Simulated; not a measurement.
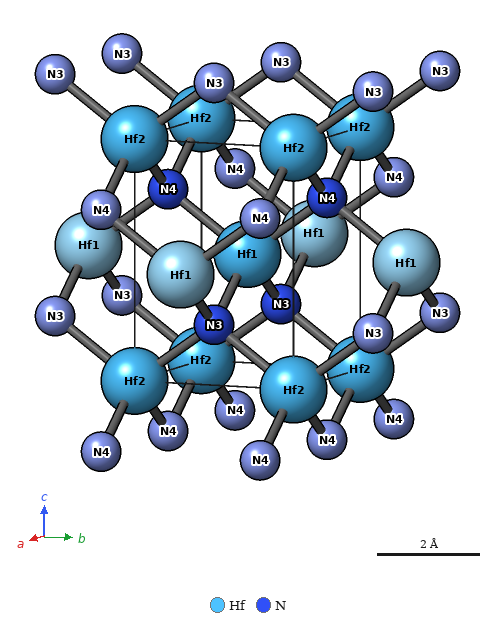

The structure as given in the input (ball-and-stick view of the cell of the calculation, seen slightly off an axis; neighbours outside the cell are drawn fainter; atoms are numbered from 1 in the order of the input).

**Single-point calculation of HfN**

The run: single-point calculation of HfN (F-43m, 4 atoms in the cell). Method and program: DFT LDA, scalar-relativistic, plane waves, PAW, no spin polarisation.

The structure derives from a Materials Project entry. It belongs to a series of runs on one base structure; here: the relaxed cell repeated 2 times. Figures and captions count atoms from 1; the log counts them from 0 in places.

## What the program printed
```
Engine: dft, x86_64-unknown-linux-gnu
Pseudopotentials: kind: paw
Pseudopotential: Hf, paw, valence charge 26, recommended cutoff 420 eV (normal), Hf.paw
Pseudopotential: N, paw, valence charge 5, recommended cutoff 420 eV (normal), N.paw
Functional definition: SPW92
  exchange = slater_x
  correlation = pw_c
Crystal: 4 atoms, lattice volume = 56.312 Å³
Basis set: ecut = 420 eV, 1093 PW (Γ)
Bands: 38, of which v1, the nominal top of the filled ones, is band 31 counted from 1 (30 counted from 0)
Symmetry: 16 space group operations
Space group: F-43m (ITA 216), of the structure as read, at distance tolerance 3.8e-5 Å
k-points: 105 of 800 (time reversal used)
Non-local potential: Hf, projectors of the file, l = 0: 3, l = 1: 2, l = 2: 2, l = 3: 3
Non-local potential: N, projectors of the file, l = 0: 2, l = 1: 2, l = 2: 1
PAW form: soft (Blöchl's): semilocal exchange-correlation on the pseudo side does not see the compensation charge
PAW frozen core: Hf, regenerated for the run's functional, and the local potential with it (the file was generated under x = pbe(κ = 0.804, μ = 0.2195149727645171), c = pbe(β = 0.06672455060314922))
PAW frozen core: N, regenerated for the run's functional, and the local potential with it (the file was generated under x = pbe(κ = 0.804, μ = 0.2195149727645171), c = pbe(β = 0.06672455060314922))
PAW one-centre angular grid: Hf, 590 points (default); XC on 64 Gauss nodes
PAW one-centre angular grid: N, 110 points (default); XC on 64 Gauss nodes
Initial density: superposition of atomic densities (neutral atoms: chi_scale 0, normalization atom), corrected by the library's trained network
Initial wavefunctions: pseudopotential atomic-orbital guess
Functional: x = slater, c = lda
SCF iter   1: F=—  HF=-31707.817757 eV  |F-HF|=—  |Δ(HF+E_count)|=         —  Δρ=1.49e-2  dr2=1.38e-1  ethr=1.77e-3  ⟨swp⟩=4.2  Hψ=12330  notcnv=0
preconditioner: auto → Kerker (q_TF=auto, 2.772 Å⁻¹)  [metal: Δε(μ)=0.024 eV  Ē_g=17.738 eV  σ=0.150 eV  W_gap=0.09  n_scr=20 (ndim 8)  ℏωp=37.7 eV  f_vac=0.002  D(μ)=1.06/eV (n_scr^D=6)]
SCF iter   2: F=—  HF=-31707.786741 eV  |F-HF|=—  |Δ(HF+E_count)|=   3.10e-2  Δρ=4.21e-3  dr2=7.49e-3  ethr=2.22e-4  ⟨swp⟩=2.0  Hψ=5283  notcnv=0  defer=3
SCF iter   3: F=—  HF=-31707.785586 eV  |F-HF|=—  |Δ(HF+E_count)|=   1.16e-3  Δρ=2.18e-3  dr2=2.11e-3  ethr=1.21e-5  ⟨swp⟩=2.0  Hψ=5878  notcnv=0  defer=3
SCF iter   4: F=—  HF=-31707.785188 eV  |F-HF|=—  |Δ(HF+E_count)|=   3.98e-4  Δρ=1.18e-3  dr2=6.53e-4  ethr=3.41e-6  ⟨swp⟩=2.0  Hψ=6063  notcnv=0  defer=3
SCF iter   5: F=—  HF=-31707.785115 eV  |F-HF|=—  |Δ(HF+E_count)|=   7.36e-5  Δρ=3.71e-4  dr2=7.39e-5  ethr=1.05e-6  ⟨swp⟩=2.6  Hψ=6741  notcnv=0  defer=3
SCF iter   6: F=—  HF=-31707.785113 eV  |F-HF|=—  |Δ(HF+E_count)|=   1.15e-6  Δρ=1.29e-4  dr2=5.78e-6  ethr=1.19e-7  ⟨swp⟩=2.8  Hψ=7757  notcnv=0  defer=3
SCF iter   7: F=—  HF=-31707.785104 eV  |F-HF|=—  |Δ(HF+E_count)|=   9.32e-6  Δρ=3.65e-5  dr2=5.73e-7  ethr=9.32e-9  ⟨swp⟩=2.9  Hψ=8101  notcnv=0  defer=3
SCF iter   8: F=-31707.785104 eV  HF=-31707.785104 eV  |F-HF|=6.20e-8  |Δ(HF+E_count)|=   4.76e-8  Δρ=1.09e-5  dr2=3.99e-8  ethr=1.61e-10  ⟨swp⟩=12.4  Hψ=27797  notcnv=0
SCF 1 converged in 8 iterations: F = -31707.785104 eV  dr2 = 3.99e-8
  greatest PAW one-centre occupation: 0.998 electrons in one spin orbital (limit 2), on the Hf atom at site 1 (counted from 0), in its partial waves of l = 3
```

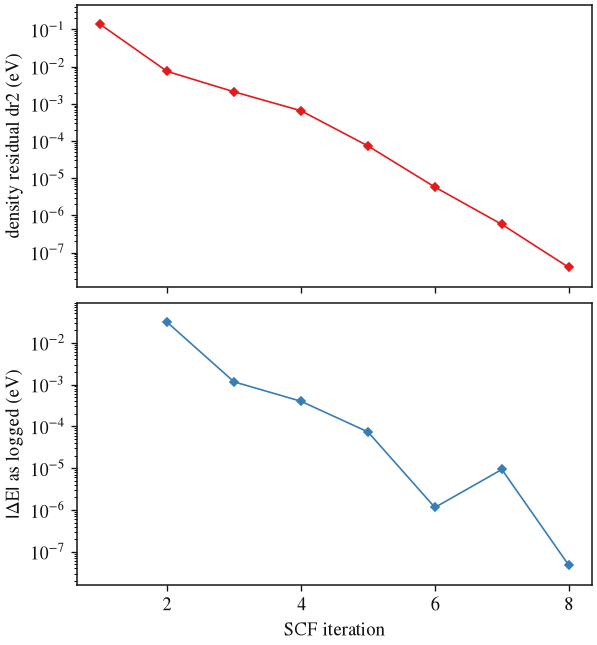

Convergence of the self-consistent field: density residual dr2 and size of the energy change against the SCF iteration. The residual falls at every step.

```
SCF converged after 8 iterations
Free energy (F): -31707.785104 eV
Harris-Foulkes:  -31707.785104 eV  (|F-HF|=6.20e-8)
Internal energy: -31707.772665 eV  (E = F + TS)
E sigma→0 (E₀):  -31707.778885 eV
Entropy (-TS):   -0.012439 eV (-3.110 meV/atom)
Fermi energy:    18.461614 eV
--- Per-component energies (eV) ---
  E_band       = 53.866675
  E_kinetic    = 1113.245607
  E_local      = -11065.179586  (includes V_loc(G=0)·N_el)
  E_nonlocal   = -2369.067370
  E_hartree    = 5138.177235
  E_xc         = -715.369644
  E_vxc        = -686.935679  (∫ρ·V_xc dr)
  E_paw        = -13609.567556  (= ΣΔE_a)
  E_vpaw       = 2785.468605  (= ΣTr[D̂ρ^β])
  E_aug_tail   = 0.000177  (compensation charges beyond the density's cutoff)
  E_ewald      = -10205.086102
  E_core_change = 5.074573  (= ΣΔE_core)
  E_smearing   = -0.012439  (= −TS)
  E_closure    = -0.000000  (closes the sum)
  Σ components = -31707.785104   (vs F -31707.785104, Δ=0.00e0)
--- Forces (eV/Å), atoms counted from 1 ---
  atom   1  Hf     0.00000000     0.00000000    -0.00000000
  atom   2  Hf     0.00000000     0.00000000    -0.00000000
  atom   3  N      0.00000000    -0.00000000    -0.00000000
  atom   4  N      0.00000000    -0.00000000     0.00000000
  max |Σ_I F_I| component: 2.22e-16 eV/Å
--- Stress (GPa, compression-positive) ---
       -0.296938      -0.000000      -0.000000
       -0.000000       0.135707       0.000000
        0.000000      -0.000000       0.135707
  P = ⅓ Tr σ = -0.0085 GPa (-0.085 kbar)
--- Band table (eV; the first three rows and the last of 105) ---
  k-point 0: bands = ["-43.8613", "-43.8252", "-13.0170", "-12.6400", "-12.6400", "-12.4457", "-12.4446", "-12.4446", "2.1331", "3.8095", "6.1480", "6.1485", "6.1485", "6.1770", "6.1802", "6.1802", "6.1855", "6.1972", "6.1972", "6.2307", "6.2307", "6.2308", "6.2837", "6.3032", "11.2832", "12.7860", "12.7860", "12.7864", "14.8301", "14.8301", "17.3297", "18.0157", "20.6881", "20.6889", "20.6987", "22.6109", "23.3366", "23.3366"]
  k-point 1: bands = ["-43.8599", "-43.8266", "-12.9972", "-12.6327", "-12.6327", "-12.4697", "-12.4522", "-12.4522", "2.2038", "3.7542", "6.1484", "6.1500", "6.1500", "6.1741", "6.1799", "6.1799", "6.1872", "6.1974", "6.1974", "6.2291", "6.2291", "6.2291", "6.2922", "6.3067", "11.2906", "12.6386", "12.8447", "12.8447", "14.7211", "14.7211", "17.3086", "18.3020", "20.4307", "20.7480", "20.9608", "22.5175", "23.5161", "23.5161"]
  k-point 2: bands = ["-43.8560", "-43.8305", "-12.9402", "-12.6118", "-12.6118", "-12.5369", "-12.4736", "-12.4736", "2.4028", "3.5927", "6.1496", "6.1542", "6.1542", "6.1678", "6.1781", "6.1781", "6.1920", "6.1992", "6.1992", "6.2240", "6.2244", "6.2244", "6.3108", "6.3157", "11.3243", "12.2922", "13.0173", "13.0173", "14.4324", "14.4324", "17.3605", "19.0156", "19.8288", "20.9209", "21.5279", "22.2641", "23.9920", "23.9920"]
  k-point 104: bands = ["-43.8252", "-43.8252", "-12.9077", "-12.9077", "-12.7541", "-12.7541", "-12.6459", "-12.6459", "3.8340", "3.8340", "6.1490", "6.1490", "6.1737", "6.1737", "6.1915", "6.1915", "6.1921", "6.1921", "6.1942", "6.1942", "6.2080", "6.2080", "6.2904", "6.2904", "12.6056", "12.6056", "13.2604", "13.2604", "14.8642", "14.8642", "17.1436", "17.1436", "19.8587", "19.8587", "22.1670", "22.1670", "23.7896", "23.7896"]
```

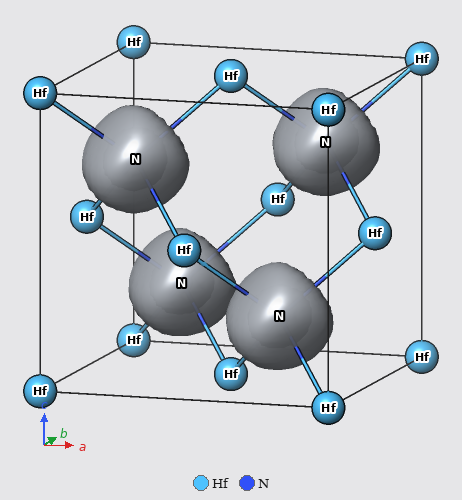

Isosurface of the electron localisation function at 0.75 (grey), seen slightly off an axis. Only the valence region is drawn (cores and ρ < 0.01 e/Å³ removed). Sticks mark near contacts. The outline is the cell set on symmetry axes. Values along the shortest contacts: Hf–N (2.09 Å): the ELF peaks at about 0.80 in the valence shell of N, 0.6 Å from its nucleus, and drops to about 0.25 between the two atoms (a polar contact without a shared pair, in a metal). In a PAW calculation such maps are meaningful between the atoms, not at the nuclei.

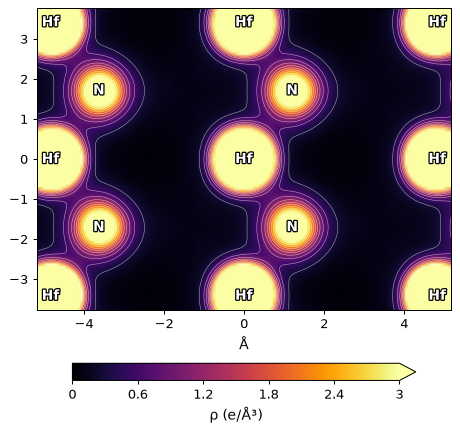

Valence pseudo-density on the (101) plane of the conventional cell. Hf–N (2.09 Å): ρ at the midpoint is about 0.81 e/Å³. Away from the nuclei the density in this plane falls to 0.04 e/Å³ at its lowest.

This output came from the following input.

## Input file
```yaml
crystal:
  lattice:
    - [0.0, -2.4146129759, -2.4146129759]
    - [0.0, 2.4146129759, -2.4146129759]
    - [4.8292259518, 0.0, 0.0]
  atoms:
    - { symbol: Hf, position: [0.5, 0.5, 0.5] }
    - { symbol: Hf, position: [0.0, 0.0, 0.0] }
    - { symbol: "N", position: [0.0, 0.5, 0.25] }
    - { symbol: "N", position: [0.5, 0.0, 0.75] }
basis:
  ecutwfc: 420
kpoints:
  mp_grid: { grid: [10, 10, 8] }
hamiltonian:
  xc: lda
scf:
  occupations: { method: gaussian, width: 0.15 }
output:
  forces: true
  stress: true
  eigenvalues: true
  write_density: true
  write_potential: true
  elf: true
  volumetric_format: npy
```

Run as:
```bash
dft run input.yaml --threads 1 --pin off --max-ram 2560MiB --backend cpu --events-out ev --progress --plain --runs-dir out
```

## Key numbers

```tsv
quantity	value
outcome	converged
space group (tolerance 0.01 Å)	F-43m (216)
electrons treated	62
free energy	−31707.7851 eV
Fermi energy	18.462 eV
gap on the k-point mesh	none (metallic)
pressure	−0.01 GPa
largest force (length of the vector)	under 0.001 eV/Å
hardware	1 thread of Intel Xeon @ 2.50GHz (Skylake/Cascade Lake), 189 GiB of memory available, shared host
wall time	59 s
peak memory	0.44 GiB
```

## Remarks

Spin–orbit coupling is left out, which matters for Hf.
